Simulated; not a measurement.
**BSiH2 (doublet): PBE, r2SCAN, B97M-V over a scan of the scale of all distances, cc-pVDZ**

Aim: run BSiH2 (doublet) with these functionals over a scan of the scale of all distances, and hold them against the top wave-function level at the same points.

Program: an electronic-structure code, Gaussian basis. Level of theory: cc-pVDZ, all electrons in the functionals. These are calculated values, not measurements.

To be run: PBE, r2SCAN, B97M-V, at 0.881; 1.000; 1.127; 1.304; 1.528; 1.722; 2.035; 2.430.

14 further runs of the same task are left out: 1 for a mislabelled method, 9 that didn't finish, 4 set aside as unsound or not needed.

### Step 1. What is computed

The geometry derives from a PBE0/def2-TZVP stationary point (not a proven minimum). All distances are scaled together.

4 atoms, charge 0, spin multiplicity 2.

Atoms are counted from 1 here; the program's logs count them from 0.

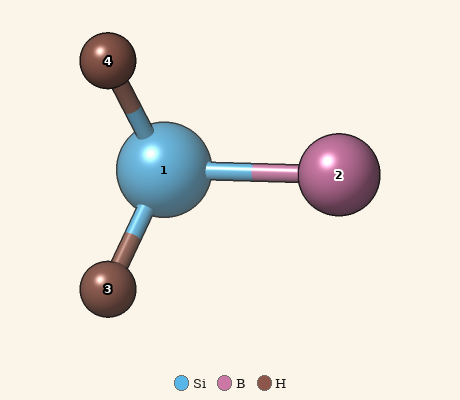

The structure; silicon blue, boron pink, hydrogen brown; atoms are numbered from 1 in the order of the file.

No dispersion term is added; B97M-V holds VV10 nonlocal correlation.

The geometry shown and the zero of energy belong to the point 1.000. The yardstick, RCCSDT(Q), and other wave-function levels (R restricted, U unrestricted, valence and pair active spaces) come from earlier runs.

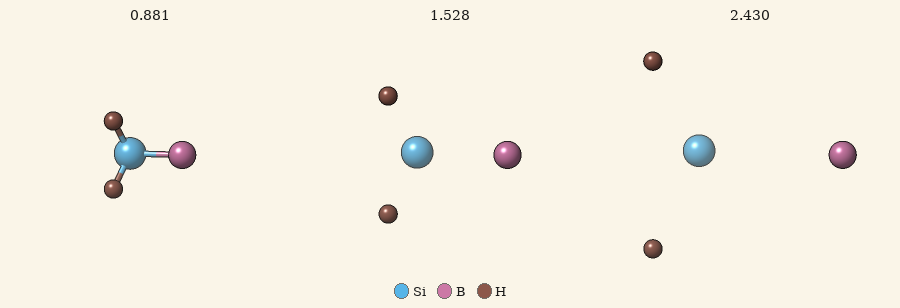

Three points of the scan; sticks are drawn by distance.

### Step 2. PBE, 0.881

File in.yaml:

```yaml
crystal:
  periodic: [false, false, false]
  atoms:
    - {symbol: Si, position_ang: [-0.074886, 0.000000, 0.435468]}
    - {symbol: B, position_ang: [0.077945, -0.000001, -1.279085]}
    - {symbol: H, position_ang: [0.625311, -1.063224, 0.792641]}
    - {symbol: H, position_ang: [0.625312, 1.063225, 0.792639]}
basis:
  gaussian: {orbitals: cc-pVDZ}
magnetization: {spin_polarized: true, initial_magnetization: 1}
hamiltonian: {xc: {name: PBE}}
output: {orbitals: {seedname: orbitals}}
```

Started as:

```bash
dft run in.yaml --threads 1 --pin off --events-out ev --progress --plain --max-ram 2393MiB
```

Log, shortened:

```text
Functional definition: PBE
  name "PBE"
  cite "Perdew, Burke & Ernzerhof, Phys. Rev. Lett. 77, 3865 (1996) doi:10.1103/PhysRevLett.77.3865"
  parent pbe
[...]
508 factors; their error is unknown
[...]
mean field -8574.53516005 eV, -315.1083551031 hartree, gradient 2.0e-5 eV, S^2 0.757362; 6 other end points of the search recorded, 0 dependent functions left out
reference -8574.53518957 eV, -315.1083561879 hartree; 11, 10 occupied and 31, 32 virtual orbitals, 508 factors
Total energy: -8574.53518957 eV, -315.1083561879 hartree
```

Run time: 1.4 s. Hardware: 1 thread of Intel Xeon 6975P-C, shared host.

From the report: ⟨S²⟩ of the determinant 0.757 (pure doublet: 0.75).

### Step 3. PBE, 1.000

File in.yaml:

```yaml
crystal:
  periodic: [false, false, false]
  atoms:
    - {symbol: Si, position_ang: [-0.085001, 0.000000, 0.494288]}
    - {symbol: B, position_ang: [0.088473, -0.000001, -1.451856]}
    - {symbol: H, position_ang: [0.709774, -1.206838, 0.899706]}
    - {symbol: H, position_ang: [0.709775, 1.206839, 0.899704]}
basis:
  gaussian: {orbitals: cc-pVDZ}
magnetization: {spin_polarized: true, initial_magnetization: 1}
hamiltonian: {xc: {name: PBE}}
output: {orbitals: {seedname: orbitals}}
```

Same command.

Log, shortened:

```text
Functional definition: PBE
  name "PBE"
  cite "Perdew, Burke & Ernzerhof, Phys. Rev. Lett. 77, 3865 (1996) doi:10.1103/PhysRevLett.77.3865"
  parent pbe
[...]
508 factors; their error is unknown
[...]
mean field -8575.89273215 eV, -315.1582449578 hartree, gradient 1.2e-5 eV, S^2 0.757277; 7 other end points of the search recorded, 0 dependent functions left out
reference -8575.89276225 eV, -315.1582460639 hartree; 11, 10 occupied and 31, 32 virtual orbitals, 508 factors
Total energy: -8575.89276225 eV, -315.1582460639 hartree
```

It took 2.1 s on 1 thread of Intel Xeon 6975P-C, shared host.

From the report: ⟨S²⟩ of the determinant 0.757 (pure doublet: 0.75).

### Step 4. PBE, 1.127

File in.yaml:

```yaml
crystal:
  periodic: [false, false, false]
  atoms:
    - {symbol: Si, position_ang: [-0.095796, 0.000001, 0.557062]}
    - {symbol: B, position_ang: [0.099709, -0.000001, -1.636242]}
    - {symbol: H, position_ang: [0.799915, -1.360106, 1.013968]}
    - {symbol: H, position_ang: [0.799916, 1.360107, 1.013966]}
basis:
  gaussian: {orbitals: cc-pVDZ}
magnetization: {spin_polarized: true, initial_magnetization: 1}
hamiltonian: {xc: {name: PBE}}
output: {orbitals: {seedname: orbitals}}
```

Launched as before.

Log, shortened:

```text
Functional definition: PBE
  name "PBE"
  cite "Perdew, Burke & Ernzerhof, Phys. Rev. Lett. 77, 3865 (1996) doi:10.1103/PhysRevLett.77.3865"
  parent pbe
[...]
508 factors; their error is unknown
[...]
mean field -8575.35659420 eV, -315.1385422515 hartree, gradient 3.8e-5 eV, S^2 0.785109; 6 other end points of the search recorded, 0 dependent functions left out
reference -8575.35662572 eV, -315.1385434098 hartree; 11, 10 occupied and 31, 32 virtual orbitals, 508 factors
Total energy: -8575.35662572 eV, -315.1385434098 hartree
```

Wall time 1.9 s (1 thread of Intel Xeon 6975P-C, shared host).

From the report: ⟨S²⟩ of the determinant 0.785 (pure doublet: 0.75).

From 1.000: +12.4 kcal/mol.

### Step 5. PBE, 1.304

File in.yaml:

```yaml
crystal:
  periodic: [false, false, false]
  atoms:
    - {symbol: Si, position_ang: [-0.110842, 0.000001, 0.644551]}
    - {symbol: B, position_ang: [0.115369, -0.000002, -1.893220]}
    - {symbol: H, position_ang: [0.925545, -1.573717, 1.173216]}
    - {symbol: H, position_ang: [0.925546, 1.573718, 1.173214]}
basis:
  gaussian: {orbitals: cc-pVDZ}
magnetization: {spin_polarized: true, initial_magnetization: 1}
hamiltonian: {xc: {name: PBE}}
output: {orbitals: {seedname: orbitals}}
```

Launched as before.

Log, shortened:

```text
Functional definition: PBE
  name "PBE"
  cite "Perdew, Burke & Ernzerhof, Phys. Rev. Lett. 77, 3865 (1996) doi:10.1103/PhysRevLett.77.3865"
  parent pbe
[...]
508 factors; their error is unknown
[...]
mean field -8573.55318170 eV, -315.0722680645 hartree, gradient 1.4e-5 eV, S^2 0.786829; 11 other end points of the search recorded, 0 dependent functions left out
reference -8573.55321569 eV, -315.0722693136 hartree; 11, 10 occupied and 31, 32 virtual orbitals, 508 factors
Total energy: -8573.55321569 eV, -315.0722693136 hartree
```

It took 4.2 s on 1 thread of Intel Xeon 6975P-C, shared host.

From the report: ⟨S²⟩ of the determinant 0.787 (pure doublet: 0.75).

From 1.000: +54.0 kcal/mol.

### Step 6. PBE, 1.528

File in.yaml:

```yaml
crystal:
  periodic: [false, false, false]
  atoms:
    - {symbol: Si, position_ang: [-0.129882, 0.000001, 0.755272]}
    - {symbol: B, position_ang: [0.135187, -0.000002, -2.218436]}
    - {symbol: H, position_ang: [1.084534, -1.844049, 1.374750]}
    - {symbol: H, position_ang: [1.084536, 1.844050, 1.374747]}
basis:
  gaussian: {orbitals: cc-pVDZ}
magnetization: {spin_polarized: true, initial_magnetization: 1}
hamiltonian: {xc: {name: PBE}}
output: {orbitals: {seedname: orbitals}}
```

Launched as before.

Log, shortened:

```text
Functional definition: PBE
  name "PBE"
  cite "Perdew, Burke & Ernzerhof, Phys. Rev. Lett. 77, 3865 (1996) doi:10.1103/PhysRevLett.77.3865"
  parent pbe
[...]
508 factors; their error is unknown
[...]
mean field -8571.16020136 eV, -314.9843276591 hartree, gradient 1.1e-5 eV, S^2 0.770542; 13 other end points of the search recorded, 0 dependent functions left out
reference -8571.16023850 eV, -314.9843290239 hartree; 11, 10 occupied and 31, 32 virtual orbitals, 508 factors
Total energy: -8571.16023850 eV, -314.9843290239 hartree
```

Wall time 4 s (1 thread of Intel Xeon 6975P-C, shared host).

From the report: ⟨S²⟩ of the determinant 0.771 (pure doublet: 0.75).

From 1.000: +109.1 kcal/mol.

### Step 7. PBE, 1.722

File in.yaml:

```yaml
crystal:
  periodic: [false, false, false]
  atoms:
    - {symbol: Si, position_ang: [-0.146372, 0.000001, 0.851164]}
    - {symbol: B, position_ang: [0.152350, -0.000002, -2.500096]}
    - {symbol: H, position_ang: [1.222231, -2.078175, 1.549293]}
    - {symbol: H, position_ang: [1.222232, 2.078177, 1.549290]}
basis:
  gaussian: {orbitals: cc-pVDZ}
magnetization: {spin_polarized: true, initial_magnetization: 1}
hamiltonian: {xc: {name: PBE}}
output: {orbitals: {seedname: orbitals}}
```

Same command.

Log, shortened:

```text
Functional definition: PBE
  name "PBE"
  cite "Perdew, Burke & Ernzerhof, Phys. Rev. Lett. 77, 3865 (1996) doi:10.1103/PhysRevLett.77.3865"
  parent pbe
[...]
508 factors; their error is unknown
[...]
mean field -8569.45046458 eV, -314.9214959911 hartree, gradient 9.5e-6 eV, S^2 0.994893; 9 other end points of the search recorded, 0 dependent functions left out
reference -8569.45050580 eV, -314.9214975061 hartree; 11, 10 occupied and 31, 32 virtual orbitals, 508 factors
Total energy: -8569.45050580 eV, -314.9214975061 hartree
```

Run time: 5.5 s. Hardware: 1 thread of Intel Xeon 6975P-C, shared host.

From the report: ⟨S²⟩ of the determinant 0.995 (pure doublet: 0.75).

From 1.000: +148.6 kcal/mol.

### Step 8. PBE, 2.035

File in.yaml:

```yaml
crystal:
  periodic: [false, false, false]
  atoms:
    - {symbol: Si, position_ang: [-0.172977, 0.000001, 1.005876]}
    - {symbol: B, position_ang: [0.180042, -0.000003, -2.954527]}
    - {symbol: H, position_ang: [1.444390, -2.455915, 1.830901]}
    - {symbol: H, position_ang: [1.444392, 2.455917, 1.830897]}
basis:
  gaussian: {orbitals: cc-pVDZ}
magnetization: {spin_polarized: true, initial_magnetization: 1}
hamiltonian: {xc: {name: PBE}}
output: {orbitals: {seedname: orbitals}}
```

The command is unchanged.

Log, shortened:

```text
Functional definition: PBE
  name "PBE"
  cite "Perdew, Burke & Ernzerhof, Phys. Rev. Lett. 77, 3865 (1996) doi:10.1103/PhysRevLett.77.3865"
  parent pbe
[...]
508 factors; their error is unknown
[...]
mean field -8567.82293674 eV, -314.8616854463 hartree, gradient 3.1e-6 eV, S^2 2.076150; 18 other end points of the search recorded, 0 dependent functions left out
reference -8567.82298547 eV, -314.8616872371 hartree; 11, 10 occupied and 31, 32 virtual orbitals, 508 factors
Total energy: -8567.82298547 eV, -314.8616872371 hartree
```

It took 5.5 s on 1 thread of Intel Xeon 6975P-C, shared host.

From the report: ⟨S²⟩ of the determinant 2.076 (pure doublet: 0.75). The determinant is far from a pure spin state, so its energy mixes those of several spin states (harmless only where they are near-degenerate, as at dissociation).

From 1.000: +186.1 kcal/mol.

### Step 9. PBE, 2.430

File in.yaml:

```yaml
crystal:
  periodic: [false, false, false]
  atoms:
    - {symbol: Si, position_ang: [-0.206553, 0.000001, 1.201119]}
    - {symbol: B, position_ang: [0.214989, -0.000003, -3.528011]}
    - {symbol: H, position_ang: [1.724750, -2.932616, 2.186285]}
    - {symbol: H, position_ang: [1.724753, 2.932619, 2.186280]}
basis:
  gaussian: {orbitals: cc-pVDZ}
magnetization: {spin_polarized: true, initial_magnetization: 1}
hamiltonian: {xc: {name: PBE}}
output: {orbitals: {seedname: orbitals}}
```

The command is unchanged.

Log, shortened:

```text
Functional definition: PBE
  name "PBE"
  cite "Perdew, Burke & Ernzerhof, Phys. Rev. Lett. 77, 3865 (1996) doi:10.1103/PhysRevLett.77.3865"
  parent pbe
[...]
508 factors; their error is unknown
[...]
mean field -8567.05525813 eV, -314.8334737775 hartree, gradient 7.2e-6 eV, S^2 2.598463; 15 other end points of the search recorded, 0 dependent functions left out
reference -8567.05531199 eV, -314.8334757570 hartree; 11, 10 occupied and 31, 32 virtual orbitals, 508 factors
Total energy: -8567.05531199 eV, -314.8334757570 hartree
```

Wall time 7 s (1 thread of Intel Xeon 6975P-C, shared host).

From the report: ⟨S²⟩ of the determinant 2.598 (pure doublet: 0.75). The determinant is far from a pure spin state, so its energy mixes those of several spin states (harmless only where they are near-degenerate, as at dissociation).

From 1.000: +203.8 kcal/mol.

### Step 10. r2SCAN, 0.881

File in.yaml:

```yaml
crystal:
  periodic: [false, false, false]
  atoms:
    - {symbol: Si, position_ang: [-0.074886, 0.000000, 0.435468]}
    - {symbol: B, position_ang: [0.077945, -0.000001, -1.279085]}
    - {symbol: H, position_ang: [0.625311, -1.063224, 0.792641]}
    - {symbol: H, position_ang: [0.625312, 1.063225, 0.792639]}
basis:
  gaussian: {orbitals: cc-pVDZ}
magnetization: {spin_polarized: true, initial_magnetization: 1}
hamiltonian: {xc: {name: r2SCAN}}
```

Same command.

Log, shortened:

```text
Functional definition: r2SCAN
  name "r2SCAN"
  cite "Furness, Kaplan, Ning, Perdew & Sun, J. Phys. Chem. Lett. 11, 8208 (2020) doi:10.1021/acs.jpclett.0c02405"
  cite "Furness, Kaplan, Ning, Perdew & Sun, J. Phys. Chem. Lett. 11, 9248 (2020) doi:10.1021/acs.jpclett.0c03077"
  parent r2scan
[...]
508 factors; their error is unknown
[...]
mean field -8578.67113757 eV, -315.2603494734 hartree, gradient 3.6e-5 eV, S^2 0.783631; 3 other end points of the search recorded, 0 dependent functions left out
reference -8578.67114711 eV, -315.2603498241 hartree; 11, 10 occupied and 31, 32 virtual orbitals, 508 factors
Total energy: -8578.67114711 eV, -315.2603498241 hartree
```

Run time: 2.6 s. Hardware: 1 thread of Intel Xeon 6975P-C, shared host.

From the report: ⟨S²⟩ of the determinant 0.784 (pure doublet: 0.75).

### Step 11. r2SCAN, 1.000

File in.yaml:

```yaml
crystal:
  periodic: [false, false, false]
  atoms:
    - {symbol: Si, position_ang: [-0.085001, 0.000000, 0.494288]}
    - {symbol: B, position_ang: [0.088473, -0.000001, -1.451856]}
    - {symbol: H, position_ang: [0.709774, -1.206838, 0.899706]}
    - {symbol: H, position_ang: [0.709775, 1.206839, 0.899704]}
basis:
  gaussian: {orbitals: cc-pVDZ}
magnetization: {spin_polarized: true, initial_magnetization: 1}
hamiltonian: {xc: {name: r2SCAN}}
output: {forces: true}
```

Same command.

Log:

```text
Functional definition: r2SCAN
  name "r2SCAN"
  cite "Furness, Kaplan, Ning, Perdew & Sun, J. Phys. Chem. Lett. 11, 8208 (2020) doi:10.1021/acs.jpclett.0c02405"
  cite "Furness, Kaplan, Ning, Perdew & Sun, J. Phys. Chem. Lett. 11, 9248 (2020) doi:10.1021/acs.jpclett.0c03077"
  parent r2scan
  parameter k0 = 0.174
  parameter k1 = 0.065
  parameter a1 = 4.9479
  exchange = r2scan_x(k0 = k0, k1 = k1, a1 = a1)
  correlation = r2scan_c
508 factors; their error is unknown
mean field evaluation 1: about -8579.2946 eV, gradient 7.6e0 eV
mean field evaluation 2: about -8579.4184 eV, gradient 7.1e0 eV
mean field evaluation 4: about -8579.9312 eV, gradient 8.8e-1 eV
mean field evaluation 8: about -8579.9412 eV, gradient 3.9e-2 eV
mean field evaluation 16: about -8579.9226 eV, gradient 3.9e-3 eV
mean field evaluation 32: about -8579.8951 eV, gradient 3.6e-1 eV
mean field -8579.92261378 eV, -315.3063403760 hartree, gradient 1.5e-5 eV, S^2 0.766538; 3 other end points of the search recorded, 0 dependent functions left out
the calculation of the forces begins
reference -8579.92262343 eV, -315.3063407307 hartree; 11, 10 occupied and 31, 32 virtual orbitals, 508 factors
Total energy: -8579.92262343 eV, -315.3063407307 hartree
Atom 0 at    -0.085001     0.000000     0.494288 Å, force    -0.233020    -0.000000    -0.164194 eV/Å
Atom 1 at     0.088473    -0.000001    -1.451856 Å, force     0.003871     0.000000     0.072637 eV/Å
Atom 2 at     0.709774    -1.206838     0.899706 Å, force     0.114574    -0.163516     0.045778 eV/Å
Atom 3 at     0.709775     1.206839     0.899704 Å, force     0.114575     0.163516     0.045778 eV/Å
Dipole moment:    -0.039036     0.000000     0.035014 e Å
```

Wall time 3.6 s (1 thread of Intel Xeon 6975P-C, shared host).

From the report: ⟨S²⟩ of the determinant 0.767 (pure doublet: 0.75).

### Step 12. r2SCAN, 1.127

File in.yaml:

```yaml
crystal:
  periodic: [false, false, false]
  atoms:
    - {symbol: Si, position_ang: [-0.095796, 0.000001, 0.557062]}
    - {symbol: B, position_ang: [0.099709, -0.000001, -1.636242]}
    - {symbol: H, position_ang: [0.799915, -1.360106, 1.013968]}
    - {symbol: H, position_ang: [0.799916, 1.360107, 1.013966]}
basis:
  gaussian: {orbitals: cc-pVDZ}
magnetization: {spin_polarized: true, initial_magnetization: 1}
hamiltonian: {xc: {name: r2SCAN}}
output: {forces: true}
```

The command is unchanged.

Log:

```text
Functional definition: r2SCAN
  name "r2SCAN"
  cite "Furness, Kaplan, Ning, Perdew & Sun, J. Phys. Chem. Lett. 11, 8208 (2020) doi:10.1021/acs.jpclett.0c02405"
  cite "Furness, Kaplan, Ning, Perdew & Sun, J. Phys. Chem. Lett. 11, 9248 (2020) doi:10.1021/acs.jpclett.0c03077"
  parent r2scan
  parameter k0 = 0.174
  parameter k1 = 0.065
  parameter a1 = 4.9479
  exchange = r2scan_x(k0 = k0, k1 = k1, a1 = a1)
  correlation = r2scan_c
508 factors; their error is unknown
mean field evaluation 1: about -8578.7748 eV, gradient 6.2e0 eV
mean field evaluation 2: about -8577.1759 eV, gradient 1.4e1 eV
mean field evaluation 4: about -8579.2740 eV, gradient 1.2e0 eV
mean field evaluation 8: about -8579.3087 eV, gradient 1.9e-1 eV
mean field evaluation 16: about -8579.2963 eV, gradient 1.2e-3 eV
mean field evaluation 32: about -8577.9730 eV, gradient 5.3e0 eV
mean field -8579.29631828 eV, -315.2833244410 hartree, gradient 1.4e-5 eV, S^2 0.886629; 3 other end points of the search recorded, 0 dependent functions left out
the calculation of the forces begins
reference -8579.29632835 eV, -315.2833248109 hartree; 11, 10 occupied and 31, 32 virtual orbitals, 508 factors
Total energy: -8579.29632835 eV, -315.2833248109 hartree
Atom 0 at    -0.095796     0.000001     0.557062 Å, force     1.932612    -0.000001    -0.626657 eV/Å
Atom 1 at     0.099709    -0.000001    -1.636242 Å, force    -0.126414     0.000001     1.584245 eV/Å
Atom 2 at     0.799915    -1.360106     1.013968 Å, force    -0.903098     1.619883    -0.478795 eV/Å
Atom 3 at     0.799916     1.360107     1.013966 Å, force    -0.903100    -1.619883    -0.478793 eV/Å
Dipole moment:    -0.080039     0.000000    -0.003367 e Å
```

Wall time 3.1 s (1 thread of Intel Xeon 6975P-C, shared host).

From the report: ⟨S²⟩ of the determinant 0.887 (pure doublet: 0.75).

From 1.000: +14.4 kcal/mol.

### Step 13. r2SCAN, 1.304

File in.yaml:

```yaml
crystal:
  periodic: [false, false, false]
  atoms:
    - {symbol: Si, position_ang: [-0.110842, 0.000001, 0.644551]}
    - {symbol: B, position_ang: [0.115369, -0.000002, -1.893220]}
    - {symbol: H, position_ang: [0.925545, -1.573717, 1.173216]}
    - {symbol: H, position_ang: [0.925546, 1.573718, 1.173214]}
basis:
  gaussian: {orbitals: cc-pVDZ}
magnetization: {spin_polarized: true, initial_magnetization: 1}
hamiltonian: {xc: {name: r2SCAN}}
output: {forces: true}
```

Same command.

Log:

```text
Functional definition: r2SCAN
  name "r2SCAN"
  cite "Furness, Kaplan, Ning, Perdew & Sun, J. Phys. Chem. Lett. 11, 8208 (2020) doi:10.1021/acs.jpclett.0c02405"
  cite "Furness, Kaplan, Ning, Perdew & Sun, J. Phys. Chem. Lett. 11, 9248 (2020) doi:10.1021/acs.jpclett.0c03077"
  parent r2scan
  parameter k0 = 0.174
  parameter k1 = 0.065
  parameter a1 = 4.9479
  exchange = r2scan_x(k0 = k0, k1 = k1, a1 = a1)
  correlation = r2scan_c
508 factors; their error is unknown
mean field evaluation 1: about -8576.4471 eV, gradient 7.6e0 eV
mean field evaluation 2: about -8551.7069 eV, gradient 5.3e1 eV
mean field evaluation 4: about -8577.3399 eV, gradient 1.0e0 eV
mean field evaluation 8: about -8577.3744 eV, gradient 1.7e-1 eV
mean field evaluation 16: about -8577.3562 eV, gradient 1.9e-3 eV
mean field evaluation 32: about -8574.7696 eV, gradient 1.0e1 eV
mean field -8577.35615591 eV, -315.2120247889 hartree, gradient 6.5e-6 eV, S^2 0.870928; 7 other end points of the search recorded, 0 dependent functions left out
the calculation of the forces begins
reference -8577.35616656 eV, -315.2120251802 hartree; 11, 10 occupied and 31, 32 virtual orbitals, 508 factors
Total energy: -8577.35616656 eV, -315.2120251802 hartree
Atom 0 at    -0.110842     0.000001     0.644551 Å, force     2.746256    -0.000001    -0.546134 eV/Å
Atom 1 at     0.115369    -0.000002    -1.893220 Å, force    -0.150260     0.000002     1.921915 eV/Å
Atom 2 at     0.925545    -1.573717     1.173216 Å, force    -1.297997     2.280802    -0.687892 eV/Å
Atom 3 at     0.925546     1.573718     1.173214 Å, force    -1.297999    -2.280802    -0.687889 eV/Å
Dipole moment:    -0.143726    -0.000000    -0.232619 e Å
```

Run time: 5.5 s. Hardware: 1 thread of Intel Xeon 6975P-C, shared host.

From the report: ⟨S²⟩ of the determinant 0.871 (pure doublet: 0.75).

From 1.000: +59.2 kcal/mol.

### Step 14. r2SCAN, 1.528

File in.yaml:

```yaml
crystal:
  periodic: [false, false, false]
  atoms:
    - {symbol: Si, position_ang: [-0.129882, 0.000001, 0.755272]}
    - {symbol: B, position_ang: [0.135187, -0.000002, -2.218436]}
    - {symbol: H, position_ang: [1.084534, -1.844049, 1.374750]}
    - {symbol: H, position_ang: [1.084536, 1.844050, 1.374747]}
basis:
  gaussian: {orbitals: cc-pVDZ}
magnetization: {spin_polarized: true, initial_magnetization: 1}
hamiltonian: {xc: {name: r2SCAN}}
output: {forces: true}
```

Same command.

Log:

```text
Functional definition: r2SCAN
  name "r2SCAN"
  cite "Furness, Kaplan, Ning, Perdew & Sun, J. Phys. Chem. Lett. 11, 8208 (2020) doi:10.1021/acs.jpclett.0c02405"
  cite "Furness, Kaplan, Ning, Perdew & Sun, J. Phys. Chem. Lett. 11, 9248 (2020) doi:10.1021/acs.jpclett.0c03077"
  parent r2scan
  parameter k0 = 0.174
  parameter k1 = 0.065
  parameter a1 = 4.9479
  exchange = r2scan_x(k0 = k0, k1 = k1, a1 = a1)
  correlation = r2scan_c
508 factors; their error is unknown
mean field evaluation 1: about -8572.8459 eV, gradient 1.1e1 eV
mean field evaluation 2: about -8476.6552 eV, gradient 7.6e1 eV
mean field evaluation 4: about -8570.8677 eV, gradient 1.7e1 eV
mean field evaluation 8: about -8574.8206 eV, gradient 1.0e-1 eV
mean field evaluation 16: about -8574.8211 eV, gradient 1.6e-5 eV
mean field evaluation 32: about -8573.0955 eV, gradient 2.9e0 eV
mean field evaluation 64: about -8574.8211 eV, gradient 2.5e-5 eV
mean field evaluation 96: about -8574.7941 eV, gradient 2.3e-1 eV
mean field evaluation 128: about -8574.8211 eV, gradient 1.6e-5 eV
mean field -8574.82105473 eV, -315.1188615387 hartree, gradient 1.6e-5 eV, S^2 0.812755; 13 other end points of the search recorded, 0 dependent functions left out
the calculation of the forces begins
reference -8574.82106631 eV, -315.1188619643 hartree; 11, 10 occupied and 31, 32 virtual orbitals, 508 factors
Total energy: -8574.82106631 eV, -315.1188619643 hartree
Atom 0 at    -0.129882     0.000001     0.755272 Å, force     2.501360    -0.000002    -0.104852 eV/Å
Atom 1 at     0.135187    -0.000002    -2.218436 Å, force    -0.088412     0.000001     1.431708 eV/Å
Atom 2 at     1.084534    -1.844049     1.374750 Å, force    -1.206473     2.103682    -0.663430 eV/Å
Atom 3 at     1.084536     1.844050     1.374747 Å, force    -1.206475    -2.103682    -0.663426 eV/Å
Dipole moment:    -0.281097    -0.000000    -0.563794 e Å
```

Wall time 9.5 s (1 thread of Intel Xeon 6975P-C, shared host).

From the report: ⟨S²⟩ of the determinant 0.813 (pure doublet: 0.75).

From 1.000: +117.6 kcal/mol.

(Continued in part 2 of 3.)
